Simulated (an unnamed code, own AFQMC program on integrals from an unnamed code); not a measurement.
# SbH₃+ (doublet): quantum Monte Carlo beside coupled cluster at distance Sb1–H4 = 4.514 Å, def2-SVP

How near does AFQMC come to the top of the ladder for SbH₃+ (doublet)?

Program: unnamed code, Gaussian basis, and an in-house AFQMC program on its integrals; all values are calculated. Level of theory: def2-SVP, frozen cores. These are calculated values, not measurements.

Plan: PBE (unrestricted); r2SCAN (unrestricted); PBE0 (unrestricted); B3LYP (unrestricted); wB97M-V (unrestricted); B2PLYP (unrestricted); CCSD(T) on UHF; CCSDT(Q) on UHF; Phaseless AFQMC, CISD trial on UHF; Phaseless AFQMC, single-determinant trial on UHF; Phaseless AFQMC, first-order trial on UHF.

6 further runs of the same task are left out: 6 that didn't finish. Runs told in other sessions of the task aren't counted.

## Step 1: What is computed

The geometry derives from a PBE0/def2-TZVP stationary point (not a proven minimum). One bond is set to the value named and the two fragments are kept rigid. No spin-orbit coupling is included. Elements past krypton take def2 core potentials.

4 atoms, charge 1, spin multiplicity 2.

Atoms are counted from 1 here; the program's logs count them from 0.

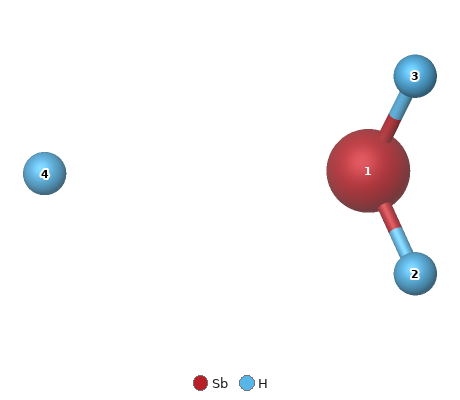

The geometry (antimony red, hydrogen blue); atoms are numbered from 1 in the order of the file.

Coordinates:

```tsv
atom	x (Å)	y (Å)	z (Å)
Sb1	0.01077	0.01887	-0.02027
H2	1.59801	0.03238	0.51915
H3	-0.79622	1.38900	0.51081
H4	-2.10221	-3.70137	1.41892
```

## Step 2: PBE (unrestricted)

in.yaml

```yaml
crystal:
  periodic: [false, false, false]
  atoms:
    - {symbol: Sb, position_ang: [0.010765, 0.018874, -0.020272]}
    - {symbol: H, position_ang: [1.598012, 0.032377, 0.519146]}
    - {symbol: H, position_ang: [-0.796221, 1.388997, 0.510806]}
    - {symbol: H, position_ang: [-2.102214, -3.701374, 1.418919]}
basis:
  gaussian: {orbitals: def2-SVP}
total_charge: 1
magnetization: {spin_polarized: true, initial_magnetization: 1}
hamiltonian: {xc: {name: PBE}}
output: {orbitals: {seedname: orbitals}}
```

Launch:

```
dft run in.yaml --threads 1 --pin off --events-out ev --progress --plain --max-ram 1382MiB
```

Standard output:

```text
Functional definition: PBE
  name "PBE"
  cite "Perdew, Burke & Ernzerhof, Phys. Rev. Lett. 77, 3865 (1996) doi:10.1103/PhysRevLett.77.3865"
  parent pbe
  parameter kappa = 0.804
  parameter beta = 0.06672455060314922
  exchange = pbe_x(kappa = kappa, mu = beta*pi^2/3)
  correlation = pbe_c(beta = beta)
490 factors; their error is unknown
mean field evaluation 1: about -6566.9582 eV, gradient 1.3e1 eV
mean field evaluation 2: about -6555.9331 eV, gradient 2.7e1 eV
mean field evaluation 4: about -6558.6057 eV, gradient 1.9e1 eV
mean field evaluation 8: about -6568.8604 eV, gradient 6.2e0 eV
mean field evaluation 16: about -6573.4957 eV, gradient 7.3e-4 eV
mean field evaluation 32: about -6568.3967 eV, gradient 6.8e0 eV
mean field -6573.49573657 eV, -241.5715126434 hartree, gradient 2.0e-6 eV, S^2 0.753036; 2 other end points of the search recorded, 0 dependent functions left out
reference -6573.49577310 eV, -241.5715139859 hartree; 13, 12 occupied and 28, 29 virtual orbitals, 490 factors
Total energy: -6573.49577310 eV, -241.5715139859 hartree
```

It took 2.3 s on 1 thread of Intel Xeon 6975P-C (Granite Rapids), shared host.

From the report: ⟨S²⟩ of the determinant 0.753 (pure doublet: 0.75).

## Step 3: r2SCAN (unrestricted)

in.yaml: that of step 2 with these lines changed.

```diff
@@ -11,3 +11,2 @@
 magnetization: {spin_polarized: true, initial_magnetization: 1}
-hamiltonian: {xc: {name: PBE}}
-output: {orbitals: {seedname: orbitals}}
+hamiltonian: {xc: {name: r2SCAN}}
```

The command is unchanged.

Standard output (excerpt; [...] marks lines left out):

```text
Functional definition: r2SCAN
  name "r2SCAN"
  cite "Furness, Kaplan, Ning, Perdew & Sun, J. Phys. Chem. Lett. 11, 8208 (2020) doi:10.1021/acs.jpclett.0c02405"
  cite "Furness, Kaplan, Ning, Perdew & Sun, J. Phys. Chem. Lett. 11, 9248 (2020) doi:10.1021/acs.jpclett.0c03077"
  parent r2scan
[...]
490 factors; their error is unknown
[...]
mean field -6576.07681782 eV, -241.6663656300 hartree, gradient 1.6e-5 eV, S^2 0.834923; 4 other end points of the search recorded, 0 dependent functions left out
reference -6576.07683045 eV, -241.6663660942 hartree; 13, 12 occupied and 28, 29 virtual orbitals, 490 factors
Total energy: -6576.07683045 eV, -241.6663660942 hartree
```

Wall time 4.1 s (1 thread of Intel Xeon 6975P-C (Granite Rapids), shared host).

From the report: ⟨S²⟩ of the determinant 0.835 (pure doublet: 0.75).

## Step 4: PBE0 (unrestricted)

in.yaml: that of step 3 with these lines changed.

```diff
@@ -11,2 +11,3 @@
 magnetization: {spin_polarized: true, initial_magnetization: 1}
-hamiltonian: {xc: {name: r2SCAN}}
+hamiltonian: {xc: {name: PBE0}}
+output: {orbitals: {seedname: orbitals}}
```

The command is unchanged.

Standard output (excerpt; [...] marks lines left out):

```text
Functional definition: PBE0
  name "PBE0"
  cite "Adamo & Barone, J. Chem. Phys. 110, 6158 (1999) doi:10.1063/1.478522"
  cite "Perdew, Burke & Ernzerhof, Phys. Rev. Lett. 77, 3865 (1996) doi:10.1103/PhysRevLett.77.3865"
  parent pbe
[...]
488 factors; integrals over basis functions are off by at most 4.5e-4 eV
[...]
mean field -6573.78044648 eV, -241.5819755399 hartree, gradient 9.0e-6 eV, S^2 0.759173; 4 other end points of the search recorded, 0 dependent functions left out
reference -6573.78047538 eV, -241.5819766018 hartree; 13, 12 occupied and 28, 29 virtual orbitals, 488 factors
Total energy: -6573.78047538 eV, -241.5819766018 hartree
```

Run time: 2.3 s. Hardware: 1 thread of Intel Xeon 6975P-C (Granite Rapids), shared host.

From the report: ⟨S²⟩ of the determinant 0.759 (pure doublet: 0.75).

## Step 5: B3LYP (unrestricted)

in.yaml: that of step 4 with these lines changed.

```diff
@@ -11,3 +11,2 @@
 magnetization: {spin_polarized: true, initial_magnetization: 1}
-hamiltonian: {xc: {name: PBE0}}
-output: {orbitals: {seedname: orbitals}}
+hamiltonian: {xc: {name: B3LYP}}
```

The command is unchanged.

Standard output (excerpt; [...] marks lines left out):

```text
Functional definition: B3LYP
  name "B3LYP"
  cite "Stephens, Devlin, Chabalowski & Frisch, J. Phys. Chem. 98, 11623 (1994) doi:10.1021/j100096a001"
  cite "Becke, Phys. Rev. A 38, 3098 (1988) doi:10.1103/PhysRevA.38.3098"
  cite "Lee, Yang & Parr, Phys. Rev. B 37, 785 (1988) doi:10.1103/PhysRevB.37.785"
  cite "Vosko, Wilk & Nusair, Can. J. Phys. 58, 1200 (1980) doi:10.1139/p80-159"
[...]
488 factors; integrals over basis functions are off by at most 4.5e-4 eV
[...]
mean field -6576.08229162 eV, -241.6665667883 hartree, gradient 2.1e-5 eV, S^2 0.754120; 2 other end points of the search recorded, 0 dependent functions left out
reference -6576.08254656 eV, -241.6665761573 hartree; 13, 12 occupied and 28, 29 virtual orbitals, 488 factors
Total energy: -6576.08254656 eV, -241.6665761573 hartree
```

It took 1.7 s on 1 thread of Intel Xeon 6975P-C (Granite Rapids), shared host.

From the report: ⟨S²⟩ of the determinant 0.754 (pure doublet: 0.75).

## Step 6: wB97M-V (unrestricted)

in.yaml: that of step 5 with these lines changed.

```diff
@@ -11,2 +11,3 @@
 magnetization: {spin_polarized: true, initial_magnetization: 1}
-hamiltonian: {xc: {name: B3LYP}}
+hamiltonian: {xc: {name: wB97M-V}}
+output: {orbitals: {seedname: orbitals}}
```

The command is unchanged.

Standard output (excerpt; [...] marks lines left out):

```text
Functional definition: wB97M-V
  name "wB97M-V"
  cite "Mardirossian & Head-Gordon, J. Chem. Phys. 144, 214110 (2016) doi:10.1063/1.4952647"
  cite "Becke, J. Chem. Phys. 107, 8554 (1997) doi:10.1063/1.475007"
  cite "Vydrov & Van Voorhis, J. Chem. Phys. 133, 244103 (2010) doi:10.1063/1.3521275"
  # Of w^i u^j: cxij and so on, Table III.
[...]
  gx(w, u) = 1 - cx + cx01*u + cx10*w
  gss(w, u) = css00 + css04*u^4 + css10*w + css20*w^2 + css43*w^4*u^3
  gos(w, u) = cos00 + cos10*w + (cos20 + cos21*u)*w^2 + (cos60 + cos61*u)*w^6
[...]
      + integral(e_c_pw_mod_opposite_spin*gos(b97_w_opposite, b97_u_opposite)) + vv10(b, c)
488 factors; integrals over basis functions are off by at most 4.5e-4 eV
135 factors; integrals over basis functions are off by at most 5.3e-5 eV
[...]
mean field -6572.21286369 eV, -241.5243679347 hartree, gradient 3.2e-6 eV, S^2 0.750664; 2 other end points of the search recorded, 0 dependent functions left out
reference -6572.21290314 eV, -241.5243693844 hartree; 13, 12 occupied and 28, 29 virtual orbitals, 488 factors
Total energy: -6572.21290314 eV, -241.5243693844 hartree
```

Run time: 4.9 s. Hardware: 1 thread of Intel Xeon 6975P-C (Granite Rapids), shared host.

From the report: ⟨S²⟩ of the determinant 0.751 (pure doublet: 0.75).

## Step 7: B2PLYP (unrestricted)

in.yaml: that of step 6 with these lines changed.

```diff
@@ -11,3 +11,3 @@
 magnetization: {spin_polarized: true, initial_magnetization: 1}
-hamiltonian: {xc: {name: wB97M-V}}
-output: {orbitals: {seedname: orbitals}}
+hamiltonian: {xc: {name: B2PLYP}}
+correlation: {electrons: outside_noble_gas}
```

Same command.

Standard output (excerpt; [...] marks lines left out):

```text
Functional definition: B2PLYP
  name "B2PLYP"
  cite "Grimme, J. Chem. Phys. 124, 034108 (2006) doi:10.1063/1.2148954"
  cite "Becke, Phys. Rev. A 38, 3098 (1988) doi:10.1103/PhysRevA.38.3098"
  cite "Lee, Yang & Parr, Phys. Rev. B 37, 785 (1988) doi:10.1103/PhysRevB.37.785"
[...]
488 factors; integrals over basis functions are off by at most 4.5e-4 eV
[...]
mean field -6565.10536508 eV, -241.2631721785 hartree, gradient 2.9e-6 eV, S^2 0.817448; 4 other end points of the search recorded, 0 dependent functions left out
9 core orbitals not correlated: weight in the atoms' cores, before any rotation towards them, 0.999 or more for the frozen orbitals, at most 0.001 for the correlated occupied ones
reference -6565.10553038 eV, -241.2631782530 hartree; 4, 3 occupied and 28, 29 virtual orbitals, 488 factors
second order -2.65257057 eV of doubles, -0.00000000 eV of singles
Total energy: -6565.82172443 eV, -241.2894978990 hartree
```

Wall time 3 s (1 thread of Intel Xeon 6975P-C (Granite Rapids), shared host).

From the report: ⟨S²⟩ of the determinant 0.817 (pure doublet: 0.75).

## Step 8: CCSD(T) on UHF

in.yaml: that of step 7 with these lines changed.

```diff
@@ -11,3 +11,2 @@
 magnetization: {spin_polarized: true, initial_magnetization: 1}
-hamiltonian: {xc: {name: B2PLYP}}
-correlation: {electrons: outside_noble_gas}
+correlation: {method: ccsd_t, electrons: outside_noble_gas, hamiltonian_folder: ham}
```

Same command.

Standard output (excerpt; [...] marks lines left out):

```text
Functional definition: HF
  name "HF"
  cite "Fock, Z. Phys. 61, 126 (1930) doi:10.1007/BF01340294"
  parent pbe
[...]
488 factors; integrals over basis functions are off by at most 4.5e-4 eV
[...]
mean field -6546.67924511 eV, -240.5860247592 hartree, gradient 1.5e-6 eV, S^2 1.144180; 12 other end points of the search recorded, 0 dependent functions left out
determinant -6546.67924511 eV, -240.5860247592 hartree, with singles and doubles -6549.36858697 eV, -240.6848562497 hartree
determinant -6546.67618660 eV, -240.5859123612 hartree, with singles and doubles -6549.36832849 eV, -240.6848467506 hartree
determinant -6546.18120108 eV, -240.5677219787 hartree, with singles and doubles -6548.52939582 eV, -240.6540165436 hartree
determinant -6545.57524007 eV, -240.5454533225 hartree, with singles and doubles -6548.11412180 eV, -240.6387555050 hartree
[...]
determinant -6546.67924511 eV, -240.5860247592 hartree, with singles and doubles -6549.38044020 eV, -240.6852918478 hartree
determinant -6546.67618660 eV, -240.5859123612 hartree, with singles and doubles -6549.38026867 eV, -240.6852855443 hartree
determinant -6546.59120816 eV, -240.5827894610 hartree, with singles and doubles -6549.39304665 eV, -240.6857551264 hartree
determinant -6546.59120816 eV, -240.5827894610 hartree, with singles and doubles -6549.39187476 eV, -240.6857120601 hartree
9 core orbitals not correlated: weight in the atoms' cores, before any rotation towards them, 0.999 or more for the frozen orbitals, at most 0.000 for the correlated occupied ones
reference -6546.59120816 eV, -240.5827894610 hartree; 4, 3 occupied and 28, 29 virtual orbitals, 488 factors
second order -2.11740810 eV of doubles, -0.00000000 eV of singles
cycle   1  -2.80066673 eV  change   -1.3e-7 eV  update   5.2e-6
perturbative correction -0.05019066 eV, -0.0018444728 hartree
Total energy: -6549.44206555 eV, -240.6875565376 hartree
```

Wall time 3 s (1 thread of Intel Xeon 6975P-C (Granite Rapids), shared host).

From the report: ⟨S²⟩ of the determinant 0.750 (pure doublet: 0.75); correlation -2.8509 eV; T1 0.012; largest double amplitude 0.07.

This run also writes the integrals to the folder ham.

(Part 1 of 2 ends here.)
